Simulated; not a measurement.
Geometry relaxation, with input and output: WH8Se3O16 (part 1 of 3)

System: WH8Se3O16 (P1, 28 atoms in the cell).
Method: DFT, PBE, plane-wave PAW, default files, scalar-relativistic, no spin polarisation.

The structure is a cell in which some sites were substituted by a generator. It belongs to a series of runs on one base structure; here: atom 12 (Se) replaced by W, ions relaxed. Figures and captions count atoms from 1; the log counts them from 0 in places.

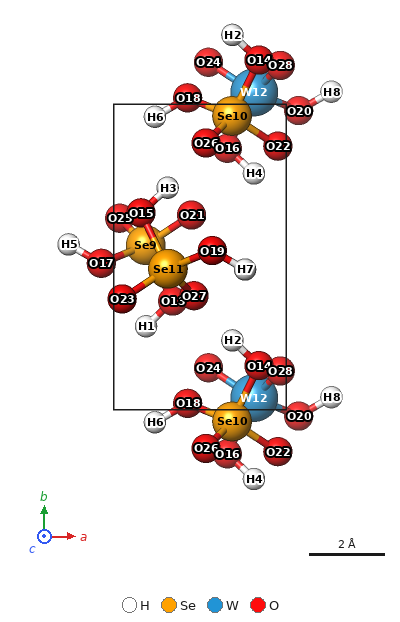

*The starting structure (ball-and-stick view of the cell of the calculation, along the c axis; atoms are numbered from 1 in the order of the input).*

Summary

| quantity | value |
| --- | --- |
| outcome | converged |
| space group (tolerance 0.01 Å) | P1 (1) |
| electrons treated | 166 |
| free energy | −35983.9338 eV |
| Fermi energy | 3.671 eV |
| gap on the k-point mesh | 3.67 eV |
| pressure | 2.54 GPa |
| final volume | 323.06 Å³ |
| field gradient V_zz (10²¹ V/m²) | H 2.14, H 2.52, H 2.72, H 2.84, H 2.27, H 2.13, H 2.17, H 2.39 (the first 8 of 28 sites) |
| largest force (length of the vector) at the end | 0.007 eV/Å |
| final cell | a = 4.623 Å, b = 8.181 Å, c = 8.542 Å, α = 90.00°, β = 90.00°, γ = 90.00° |
| hardware | 4 threads of Arm Neoverse V2, 24 GiB of memory available, shared host |
| wall time | 3.6 min (CPU time 14 min) |
| peak memory | 1.6 GiB |

Notes

The program warns: the field gradients leave out spin–orbit coupling; the SCF threshold is looser than advised for the printed stress. Spin–orbit coupling is left out, which matters for W.

The input
```yaml
crystal:
  lattice:
    - [4.6233, 0.0, 0.0]
    - [0.0, 8.1807, 0.0]
    - [0.0, 0.0, 8.5416]
  atoms:
    - { symbol: H, position: [0.1876285926, 0.2731905074, 0.2928479443] }
    - { symbol: H, position: [0.6876285926, 0.2268094926, 0.7071520557] }
    - { symbol: H, position: [0.3123714074, 0.7268094926, 0.7928479443] }
    - { symbol: H, position: [0.8123714074, 0.7731905074, 0.2071520557] }
    - { symbol: H, position: [0.7388905009, 0.5410157973, 0.4901724532] }
    - { symbol: H, position: [0.2388905009, 0.9589842027, 0.5098275468] }
    - { symbol: H, position: [0.7611094991, 0.4589842027, -0.0098275468] }
    - { symbol: H, position: [0.2611094991, 0.0410157973, 1.0098275468] }
    - { symbol: Se, position: [0.185716291, 0.5385518431, 0.377036162] }
    - { symbol: Se, position: [0.685716291, 0.9614481569, 0.622963838] }
    - { symbol: Se, position: [0.314283709, 0.4614481569, 0.877036162] }
    - { symbol: W, position: [0.814283709, 0.0385518431, 0.122963838] }
    - { symbol: O, position: [0.3416131357, 0.355636902, 0.3252239266] }
    - { symbol: O, position: [0.8416131357, 0.144363098, 0.6747760734] }
    - { symbol: O, position: [0.1583868643, 0.644363098, 0.8252239266] }
    - { symbol: O, position: [0.6583868643, 0.855636902, 0.1747760734] }
    - { symbol: O, position: [0.9284858015, 0.4791836476, 0.5119691772] }
    - { symbol: O, position: [0.4284858015, 0.0208163524, 0.4880308228] }
    - { symbol: O, position: [0.5715141985, 0.5208163524, 0.0119691772] }
    - { symbol: O, position: [0.0715141985, 0.9791836476, 0.9880308228] }
    - { symbol: O, position: [0.4508767449, 0.6372520407, 0.4606715854] }
    - { symbol: O, position: [0.9508767449, 0.8627479593, 0.5393284146] }
    - { symbol: O, position: [0.0491232551, 0.3627479593, 0.9606715854] }
    - { symbol: O, position: [0.5491232551, 0.1372520407, 0.0393284146] }
    - { symbol: O, position: [0.034936797, 0.6268459047, 0.2267682831] }
    - { symbol: O, position: [0.534936797, 0.8731540953, 0.7732317169] }
    - { symbol: O, position: [0.465063203, 0.3731540953, 0.7267682831] }
    - { symbol: O, position: [0.965063203, 0.1268459047, 0.2732317169] }
kpoints:
  mp_grid: { grid: [5, 3, 3] }
scf:
  occupations: { method: fermi_dirac, width: 0.02 }
hamiltonian:
  xc: pbe
  pseudopotentials: { kind: paw }
output:
  forces: true
  stress: true
  populations: true
  efg:
    quadrupole_moments_barn: { H: 0.00285783, O: -0.02558 }
    contact_densities: true
relax:
  f_tol: 0.02
  max_steps: 60
```

Launch command:
```bash
dft run input.yaml --threads 4 --pin off --max-ram 8192MiB --backend cpu --events-out ev --progress --plain --runs-dir out
```

What the program printed
```
Warning: output.stress: scf.convergence.dr2_threshold = 1e-7 eV (the SCF's general default) is looser than the 2.8e-9 eV advised for a printed stress (1e-10 eV for each atom of the cell: 28). What an SCF threshold leaves in a stress goes as its square root, and in the free energy as the threshold itself, and one threshold admits the most on a small cell: of the crystals measured, under no hybrid functional and no lock of the moments, on runs that ended without the residual-converged pass, on stresses that held no estimate of that error, the worst erred by over 100 MPa in a component at 1e-7 eV an atom and by under 5 at 1e-10. Every solve of this run answers to scf.convergence.dr2_threshold, and the tensor of one is reported: a single SCF on the reported geometry and on this run's grids (its basis.xc_grid and basis.ecutrho_ratio typed), with scf.convergence.dr2_threshold at 2.8e-9 eV or tighter, prints it and tightens no other solve. Else set scf.convergence.dr2_threshold to 2.8e-9 eV or tighter. The threshold is an SCF's pass mark: one that does not reach it within its budget of iterations ends unconverged, or closes short of it on a stop that the run arms, and scf.convergence.dr2_threshold's page says what that costs each kind of run
W: output.efg is read without spin–orbit coupling, which moves field gradients at and beside such atoms by some per cent and up to a factor of two; PAW files take it under magnetization.noncollinear and magnetization.spin_orbit
Engine: dft, aarch64-unknown-linux-gnu
Pseudopotentials: kind: paw
Pseudopotential: H, paw, valence charge 1, recommended cutoff 420 eV (normal), H.paw
Pseudopotential: Se, paw, valence charge 16, recommended cutoff 420 eV (normal), Se.paw
Pseudopotential: W, paw, valence charge 14, recommended cutoff 420 eV (normal), W.paw
Pseudopotential: O, paw, valence charge 6, recommended cutoff 420 eV (normal), O.paw
Functional definition: PBE
  parameter kappa = 0.804
  parameter beta = 0.06672455060314922
  exchange = pbe_x(kappa = kappa, mu = beta*pi^2/3)
  correlation = pbe_c(beta = beta)
Crystal: 28 atoms, lattice volume = 323.059 Å³
Basis set: ecut = 420 eV, 6337 PW (Γ), exchange–correlation on 64×120×120 points (8 copies of the dense FFT grid, shifted against one another)
Bands: 111, of which v1, the nominal top of the filled ones, is band 83 counted from 1 (82 counted from 0)
Symmetry: 1 space group operations
Space group: P1 (ITA 1), of the structure as read, at distance tolerance 6.9e-5 Å
k-points: 23 of 45 (time reversal used)
Non-local potential: H, projectors of the file, l = 0: 2, l = 1: 1
Non-local potential: Se, projectors of the file, l = 0: 2, l = 1: 2, l = 2: 3, l = 3: 1
Non-local potential: W, projectors of the file, l = 0: 3, l = 1: 2, l = 2: 2, l = 3: 1
Non-local potential: O, projectors of the file, l = 0: 2, l = 1: 2, l = 2: 1
PAW form: soft (Blöchl's): semilocal exchange-correlation on the pseudo side does not see the compensation charge
PAW one-centre angular grid: H, 110 points (default); XC on 64 Gauss nodes
PAW one-centre angular grid: Se, 590 points (default); XC on 64 Gauss nodes
PAW one-centre angular grid: W, 590 points (default); XC on 64 Gauss nodes
PAW one-centre angular grid: O, 110 points (default); XC on 64 Gauss nodes
Initial density: superposition of atomic densities (neutral atoms: chi_scale 0, normalization atom), corrected by the library's trained network
Initial wavefunctions: pseudopotential atomic-orbital guess
Functional: x = pbe(κ = 0.804, μ = 0.2195149727645171), c = pbe(β = 0.06672455060314922)
SCF iter   1: F=—  HF=-35981.981583 eV  |F-HF|=—  |Δ(HF+E_count)|=         —  Δρ=4.42e-3  dr2=4.38e-2  ethr=1.77e-3  ⟨swp⟩=6.0  Hψ=10488  notcnv=0  defer=104
preconditioner: auto → Resta (q_TF=auto, 2.442 Å⁻¹)  ε∞=3.2  [insulator: Δε(μ)=3.652 eV  Ē_g=15.639 eV  σ=0.020 eV  W_gap=1.00  n_scr=78 (ndim 8)  ℏωp=23.4 eV  f_vac=0.177  D(μ)=0.00/eV (n_scr^D=0)  ε∞_Penn≈3.2]
SCF iter   2: F=—  HF=-35981.981038 eV  |F-HF|=—  |Δ(HF+E_count)|=   5.45e-4  Δρ=2.28e-3  dr2=8.96e-3  ethr=2.64e-5  ⟨swp⟩=2.4  Hψ=4517  notcnv=0  defer=552
SCF iter   3: F=—  HF=-35981.981747 eV  |F-HF|=—  |Δ(HF+E_count)|=   7.09e-4  Δρ=9.73e-4  dr2=2.73e-3  ethr=5.39e-6  ⟨swp⟩=2.0  Hψ=3223  notcnv=0  defer=552
SCF iter   4: F=—  HF=-35981.982337 eV  |F-HF|=—  |Δ(HF+E_count)|=   5.90e-4  Δρ=2.53e-4  dr2=2.04e-4  ethr=1.64e-6  ⟨swp⟩=2.0  Hψ=3152  notcnv=0  defer=552
SCF iter   5: F=—  HF=-35981.982395 eV  |F-HF|=—  |Δ(HF+E_count)|=   5.79e-5  Δρ=1.43e-4  dr2=7.32e-5  ethr=1.23e-7  ⟨swp⟩=2.0  Hψ=3307  notcnv=0  defer=552
SCF iter   6: F=—  HF=-35981.982402 eV  |F-HF|=—  |Δ(HF+E_count)|=   6.71e-6  Δρ=6.00e-5  dr2=1.08e-5  ethr=4.41e-8  ⟨swp⟩=2.0  Hψ=3304  notcnv=0  defer=552
SCF iter   7: F=-35981.982402 eV  HF=-35981.982402 eV  |F-HF|=2.81e-8  |Δ(HF+E_count)|=   2.69e-7  Δρ=2.32e-5  dr2=1.68e-6  ethr=6.02e-9  ⟨swp⟩=4.0  Hψ=7456  notcnv=0
SCF 1 converged in 7 iterations: F = -35981.982402 eV  dr2 = 1.68e-6
  greatest PAW one-centre occupation: 1.000 electrons in one spin orbital (limit 2), on the Se atom at site 9 (counted from 0), in its partial waves of l = 2
relax step   1: F+E_penalty+E_count = -35981.98240182 eV  Δ(F+E_penalty+E_count) = +0.000e0 eV  max|allowed force component| = 6.782e0 eV/Å  Δτ_max = 0.0000 Å  (7 SCF iters, dr2 threshold 1.00e-5 eV, accepted)
Initial density: handed on by an earlier stage of this run
Initial wavefunctions: those handed on with the density
iter 1 solved again at ethr=4.66e-4 eV; its pass at ethr=3.10e-3 eV (dr2=7.74e-1 eV) is discarded
SCF iter   1: F=—  HF=-35984.027665 eV  |F-HF|=—  |Δ(HF+E_count)|=         —  Δρ=1.63e-2  dr2=7.87e-1  ethr=4.66e-4  ⟨swp⟩=1.0  Hψ=8901  notcnv=0  defer=466
preconditioner: auto → Resta (q_TF=auto, 2.442 Å⁻¹)  ε∞=3.3  [insulator: Δε(μ)=3.343 eV  Ē_g=15.395 eV  σ=0.020 eV  W_gap=1.00  n_scr=78 (ndim 8)  ℏωp=23.4 eV  f_vac=0.173  D(μ)=0.00/eV (n_scr^D=0)  ε∞_Penn≈3.3]
SCF iter   2: F=—  HF=-35983.854129 eV  |F-HF|=—  |Δ(HF+E_count)|=   1.74e-1  Δρ=7.84e-3  dr2=9.56e-2  ethr=4.66e-4  ⟨swp⟩=3.0  Hψ=3335  notcnv=0  defer=466
SCF iter   3: F=—  HF=-35983.844488 eV  |F-HF|=—  |Δ(HF+E_count)|=   9.64e-3  Δρ=3.73e-3  dr2=3.40e-2  ethr=5.76e-5  ⟨swp⟩=2.3  Hψ=4330  notcnv=0  defer=529
SCF iter   4: F=—  HF=-35983.840265 eV  |F-HF|=—  |Δ(HF+E_count)|=   4.22e-3  Δρ=1.16e-3  dr2=2.72e-3  ethr=2.05e-5  ⟨swp⟩=2.0  Hψ=3385  notcnv=0  defer=529
SCF iter   5: F=—  HF=-35983.840940 eV  |F-HF|=—  |Δ(HF+E_count)|=   6.75e-4  Δρ=6.67e-4  dr2=1.33e-3  ethr=1.64e-6  ⟨swp⟩=2.0  Hψ=3680  notcnv=0  defer=529
SCF iter   6: F=—  HF=-35983.840787 eV  |F-HF|=—  |Δ(HF+E_count)|=   1.53e-4  Δρ=1.41e-4  dr2=8.04e-5  ethr=8.03e-7  ⟨swp⟩=2.0  Hψ=3280  notcnv=0  defer=529
SCF iter   7: F=-35983.840828 eV  HF=-35983.840831 eV  |F-HF|=3.14e-6  |Δ(HF+E_count)|=   4.45e-5  Δρ=6.73e-5  dr2=1.50e-5  ethr=4.84e-8  ⟨swp⟩=4.0  Hψ=7217  notcnv=0
SCF 2 converged in 7 iterations: F = -35983.840828 eV  dr2 = 1.50e-5
[... from here on the iterations of each SCF are left out, up to the last one ...]
relax step   2: F+E_penalty+E_count = -35983.84082835 eV  Δ(F+E_penalty+E_count) = -1.858e0 eV  max|allowed force component| = 5.458e-1 eV/Å  Δτ_max = 0.1930 Å  (7 SCF iters, dr2 threshold 1.00e-4 eV, accepted)
preconditioner: auto → Resta (q_TF=auto, 2.442 Å⁻¹)  ε∞=3.3  [insulator: Δε(μ)=3.622 eV  Ē_g=15.324 eV  σ=0.020 eV  W_gap=1.00  n_scr=78 (ndim 8)  ℏωp=23.4 eV  f_vac=0.169  D(μ)=0.00/eV (n_scr^D=0)  ε∞_Penn≈3.3]
SCF 3 converged in 7 iterations: F = -35983.903500 eV  dr2 = 7.92e-6
relax step   3: F+E_penalty+E_count = -35983.90349979 eV  Δ(F+E_penalty+E_count) = -6.267e-2 eV  max|allowed force component| = 3.045e-1 eV/Å  Δτ_max = 0.1088 Å  (7 SCF iters, dr2 threshold 1.86e-5 eV, accepted)
preconditioner: auto → Resta (q_TF=auto, 2.442 Å⁻¹)  ε∞=3.3  [insulator: Δε(μ)=3.664 eV  Ē_g=15.325 eV  σ=0.020 eV  W_gap=1.00  n_scr=78 (ndim 8)  ℏωp=23.4 eV  f_vac=0.173  D(μ)=0.00/eV (n_scr^D=0)  ε∞_Penn≈3.3]
SCF 4 converged in 7 iterations: F = -35983.914785 eV  dr2 = 4.02e-6
relax step   4: F+E_penalty+E_count = -35983.91478549 eV  Δ(F+E_penalty+E_count) = -1.129e-2 eV  max|allowed force component| = 2.164e-1 eV/Å  Δτ_max = 0.0837 Å  (7 SCF iters, dr2 threshold 5.80e-6 eV, accepted)
preconditioner: auto → Resta (q_TF=auto, 2.442 Å⁻¹)  ε∞=3.3  [insulator: Δε(μ)=3.712 eV  Ē_g=15.329 eV  σ=0.020 eV  W_gap=1.00  n_scr=78 (ndim 8)  ℏωp=23.4 eV  f_vac=0.170  D(μ)=0.00/eV (n_scr^D=0)  ε∞_Penn≈3.3]
SCF 5 converged in 7 iterations: F = -35983.903889 eV  dr2 = 6.60e-6
relax step   5: F+E_penalty+E_count = -35983.90388878 eV  Δ(F+E_penalty+E_count) = +1.090e-2 eV  max|allowed force component| = 2.277e-1 eV/Å  Δτ_max = 0.0860 Å  (7 SCF iters, dr2 threshold 1.46e-5 eV, rejected (line search))
preconditioner: auto → Resta (q_TF=auto, 2.442 Å⁻¹)  ε∞=3.3  [insulator: Δε(μ)=3.678 eV  Ē_g=15.328 eV  σ=0.020 eV  W_gap=1.00  n_scr=78 (ndim 8)  ℏωp=23.4 eV  f_vac=0.172  D(μ)=0.00/eV (n_scr^D=0)  ε∞_Penn≈3.3]
SCF 6 converged in 10 iterations: F = -35983.929082 eV  dr2 = 2.82e-8
relax step   6: F+E_penalty+E_count = -35983.92908220 eV  Δ(F+E_penalty+E_count) = -1.430e-2 eV  max|allowed force component| = 1.674e-1 eV/Å  Δτ_max = 0.0416 Å  (10 SCF iters, accepted)
preconditioner: auto → Resta (q_TF=auto, 2.442 Å⁻¹)  ε∞=3.3  [insulator: Δε(μ)=3.680 eV  Ē_g=15.341 eV  σ=0.020 eV  W_gap=1.00  n_scr=78 (ndim 8)  ℏωp=23.4 eV  f_vac=0.173  D(μ)=0.00/eV (n_scr^D=0)  ε∞_Penn≈3.3]
SCF 7 converged in 7 iterations: F = -35983.929534 eV  dr2 = 2.48e-6
relax step   7: F+E_penalty+E_count = -35983.92953397 eV  Δ(F+E_penalty+E_count) = -4.518e-4 eV  max|allowed force component| = 1.454e-1 eV/Å  Δτ_max = 0.0778 Å  (7 SCF iters, dr2 threshold 1.41e-5 eV, accepted)
preconditioner: auto → Resta (q_TF=auto, 2.442 Å⁻¹)  ε∞=3.3  [insulator: Δε(μ)=3.664 eV  Ē_g=15.337 eV  σ=0.020 eV  W_gap=1.00  n_scr=78 (ndim 8)  ℏωp=23.4 eV  f_vac=0.173  D(μ)=0.00/eV (n_scr^D=0)  ε∞_Penn≈3.3]
SCF 8 converged in 6 iterations: F = -35983.929858 eV  dr2 = 3.14e-6
relax step   8: F+E_penalty+E_count = -35983.92985836 eV  Δ(F+E_penalty+E_count) = -3.244e-4 eV  max|allowed force component| = 1.608e-1 eV/Å  Δτ_max = 0.0400 Å  (6 SCF iters, dr2 threshold 1.26e-5 eV, accepted)
preconditioner: auto → Resta (q_TF=auto, 2.442 Å⁻¹)  ε∞=3.3  [insulator: Δε(μ)=3.668 eV  Ē_g=15.337 eV  σ=0.020 eV  W_gap=1.00  n_scr=78 (ndim 8)  ℏωp=23.4 eV  f_vac=0.173  D(μ)=0.00/eV (n_scr^D=0)  ε∞_Penn≈3.3]
SCF 9 converged in 6 iterations: F = -35983.933650 eV  dr2 = 1.94e-6
relax step   9: F+E_penalty+E_count = -35983.93364985 eV  Δ(F+E_penalty+E_count) = -3.791e-3 eV  max|allowed force component| = 2.286e-2 eV/Å  Δτ_max = 0.0373 Å  (6 SCF iters, dr2 threshold 1.95e-5 eV, accepted)
preconditioner: auto → Resta (q_TF=auto, 2.442 Å⁻¹)  ε∞=3.3  [insulator: Δε(μ)=3.671 eV  Ē_g=15.337 eV  σ=0.020 eV  W_gap=1.00  n_scr=78 (ndim 8)  ℏωp=23.4 eV  f_vac=0.173  D(μ)=0.00/eV (n_scr^D=0)  ε∞_Penn≈3.3]
SCF 10 converged in 4 iterations: F = -35983.933650 eV  dr2 = 5.25e-8
relax step  10: F+E_penalty+E_count = -35983.93365048 eV  Δ(F+E_penalty+E_count) = -6.297e-7 eV  max|allowed force component| = 2.275e-2 eV/Å  Δτ_max = 0.0000 Å  (4 SCF iters, accepted)
preconditioner: auto → Resta (q_TF=auto, 2.442 Å⁻¹)  ε∞=3.3  [insulator: Δε(μ)=3.671 eV  Ē_g=15.339 eV  σ=0.020 eV  W_gap=1.00  n_scr=78 (ndim 8)  ℏωp=23.4 eV  f_vac=0.173  D(μ)=0.00/eV (n_scr^D=0)  ε∞_Penn≈3.3]
SCF 11 converged in 7 iterations: F = -35983.933738 eV  dr2 = 2.85e-8
relax step  11: F+E_penalty+E_count = -35983.93373781 eV  Δ(F+E_penalty+E_count) = -8.733e-5 eV  max|allowed force component| = 2.836e-2 eV/Å  Δτ_max = 0.0065 Å  (7 SCF iters, accepted)
SCF 12 converged in 5 iterations: F = -35983.933809 eV  dr2 = 6.10e-7
relax step  12: F+E_penalty+E_count = -35983.93380937 eV  Δ(F+E_penalty+E_count) = -7.156e-5 eV  max|allowed force component| = 4.803e-3 eV/Å  Δτ_max = 0.0033 Å  (5 SCF iters, dr2 threshold 7.97e-7 eV, accepted)
iter 1 solved again at ethr=3.75e-10 eV; its pass at ethr=3.10e-3 eV (dr2=6.22e-7 eV) is discarded
SCF iter   1: F=—  HF=-35983.934030 eV  |F-HF|=—  |Δ(HF+E_count)|=         —  Δρ=1.49e-5  dr2=6.22e-7  ethr=3.75e-10  ⟨swp⟩=1.0  Hψ=6072  notcnv=0  defer=529
SCF iter   2: F=—  HF=-35983.933810 eV  |F-HF|=—  |Δ(HF+E_count)|=   2.20e-4  Δρ=6.69e-6  dr2=1.56e-7  ethr=3.75e-10  ⟨swp⟩=2.5  Hψ=3509  notcnv=0  defer=529
SCF iter   3: F=-35983.933810 eV  HF=-35983.933810 eV  |F-HF|=1.49e-8  |Δ(HF+E_count)|=   1.28e-8  Δρ=2.81e-6  dr2=2.92e-8  ethr=6.02e-11  ⟨swp⟩=4.0  Hψ=7071  notcnv=0
SCF 13 converged in 3 iterations: F = -35983.933810 eV  dr2 = 2.92e-8
relax step  13: F+E_penalty+E_count = -35983.93380973 eV  Δ(F+E_penalty+E_count) = -3.565e-7 eV  max|allowed force component| = 5.107e-3 eV/Å  Δτ_max = 0.0000 Å  (3 SCF iters, accepted)
```

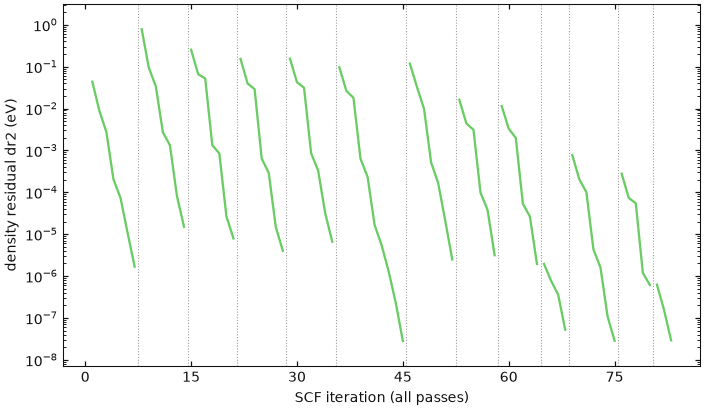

*Convergence of the self-consistent field: density residual dr2 against the SCF iteration. The dotted lines part the SCF passes of the relaxation: geometry steps, rejected trials and re-solves on a re-selected basis.*

The 13 passes take 3 to 10 iterations each, 83 in all.
